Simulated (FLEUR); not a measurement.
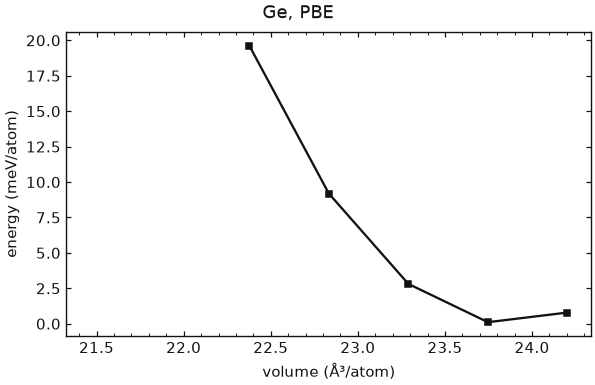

The plot gives the computed energy against volume for Ge, space group P6_3/mmc (No. 194).

Structure:
```cif
data_structure
_symmetry_space_group_name_H-M 'P 1'
_symmetry_Int_Tables_number 1
_cell_length_a 3.9976
_cell_length_b 3.9976
_cell_length_c 6.5994
_cell_angle_alpha 90.000
_cell_angle_beta 90.000
_cell_angle_gamma 120.000
_cell_volume 91.33
loop_
_atom_site_label
_atom_site_type_symbol
_atom_site_fract_x
_atom_site_fract_y
_atom_site_fract_z
_atom_site_occupancy
Ge1 Ge 0.33333 0.66667 0.93710 1
Ge2 Ge 0.66667 0.33333 0.43710 1
Ge3 Ge 0.33333 0.66667 0.56290 1
Ge4 Ge 0.66667 0.33333 0.06290 1
```

Computed with FLEUR MaX-R8.1 (later development tree): all-electron LAPW DFT, no spin polarisation; energies at scaled volumes of the given cell, shape and fractions fixed, counted from the fit's minimum, third-order Birch-Murnaghan fit. Level: PBE.

```json
{"setting": "k mesh", "value": "8×8×4"}
{"setting": "occupations", "value": "Fermi–Dirac"}
{"setting": "smearing width", "value": "0.05 eV"}
{"setting": "potentials", "value": "all electron"}
{"setting": "program settings", "value": "basis FLAPW, kmax 4.71 1/bohr"}
```

The points at volume 21.46 Å³/atom and 21.92 Å³/atom are left out of the plot. What values does the calculation give there?

```
volume (Å³/atom)  energy (meV/atom)
           21.46              54.78
           21.92              34.59
```

Caveats: shape and atomic fractions are frozen while scaling, which makes layered, chain and framework solids too stiff.
